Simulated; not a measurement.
## GaCo: B_T against temperature, fitted and tested on a withheld row

System: GaCo, 1 Ga and 1 Co in the cell, space group Pm-3m. Cell as run: a = 2.809, b = 2.809, c = 2.809 Å, angles 90.0, 90.0, 90.0°, 2 atoms. From the study “How GaCo (Pm-3m) expands on warming”.

Method: DFT LDA, scalar-relativistic, plane waves, PAW. Settings shared by all rows: cutoff 487.2 eV, 16×16×16 k-mesh, Methfessel-Paxton occupations, smearing width 0.2 eV, search for lower states off, 4×4×4 q-mesh, PAW set soft 2. The program's warnings: thermal expansion settings. C_P at room temperature is 97 % of the classical 3R an atom; C_V is 94 %, and the rest is expansion work. In this metal the study includes the electrons' free energy, which adds a term that grows with temperature, so the heat capacities need not level off at 3R. The run has no spin polarisation although the cell holds an element with an open d or f shell; a magnetic state could change the volume and the force constants.

Quasi-harmonic; a, b, c are the run's own cell vectors.

The table, with one value held back:

| temperature (K) | B_T (GPa) |
| --- | --- |
| 0 | 215.03 |
| 50 | 214.85 |
| 100 | 213.55 |
| 150 | 211.60 |
| 200 | 209.42 |
| 250 | 207.13 |
| 298.15 | 204.87 |
| 300 | 204.78 |
| 350 | ? |
| 400 | 199.94 |
| 450 | 197.45 |
| 500 | 194.93 |

**Question.** Choose a law, fit it, and give the withheld B_T (temperature = 350 K).

**Law.** Once most modes are excited, both the growth of the volume and the vibrations' own part of the curvature go almost in proportion to T, so B_T is close to a straight line. Only rows from 300 K up are used. In symbols, B_T = c0 + c1 τ, τ = T/100 K, with B_T in GPa.

**Fit.** Least squares on 4 rows: the means are 4.125 for τ and 199.275 for the value; the sums about the means are Sxx = 2.1875 and Sxy = -10.7625. So c1 = Sxy/Sxx = -4.92 and c0 = 199.275 − c1 × 4.125 = 219.57.

| temperature (K) | τ | computed | fit | computed − fit |
| --- | --- | --- | --- | --- |
| 300 | 3 | 204.78 | 204.810 | -0.030 |
| 400 | 4 | 199.94 | 199.890 | 0.050 |
| 450 | 4.5 | 197.45 | 197.430 | 0.020 |
| 500 | 5 | 194.93 | 194.970 | -0.040 |

The modulus falls by 4.92 GPa for each 100 K, 2.4 % of its value at 300 K.

**Prediction.** At temperature = 350 K, τ = 3.5, so the law predicts 202.350 GPa. The computed value is 202.38 GPa, 0.030 above the prediction (under 0.1 % of it). The row lies between fitted rows, so this is an interpolation. The miss is about equal to the rms residual of the fit, 0.037.

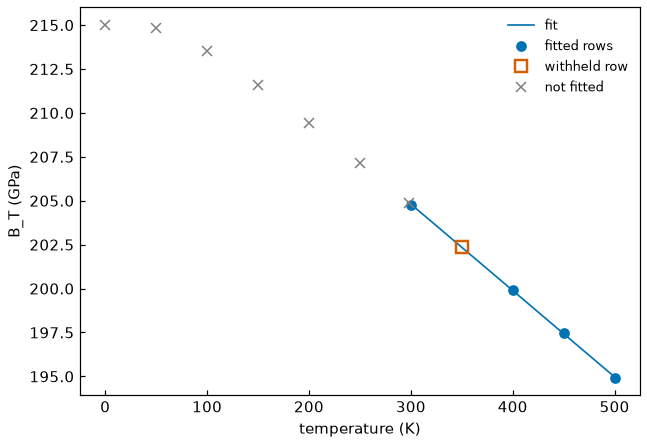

The rows, the fitted law and the withheld row.

The run (DFPT phonons and thermal expansion, LDA, GaCo, 2 atoms, k-mesh 16×16×16, cutoff 487.2 eV, q-mesh 4×4×4) took 51 min on 8 threads of Arm Neoverse N1, shared host.

[Hosts, paths, dates, database ids (printed as entryN), source tags and the programs' standing remarks are cut or masked in the printed files.]

[A step with changed settings may run another functional than the one named; its input shows which.]

[Pressures of single members of a volume series are the stress at the run's cutoff; with an incomplete basis they can lie off −dE/dV of the same runs, and they are not shown converged.]
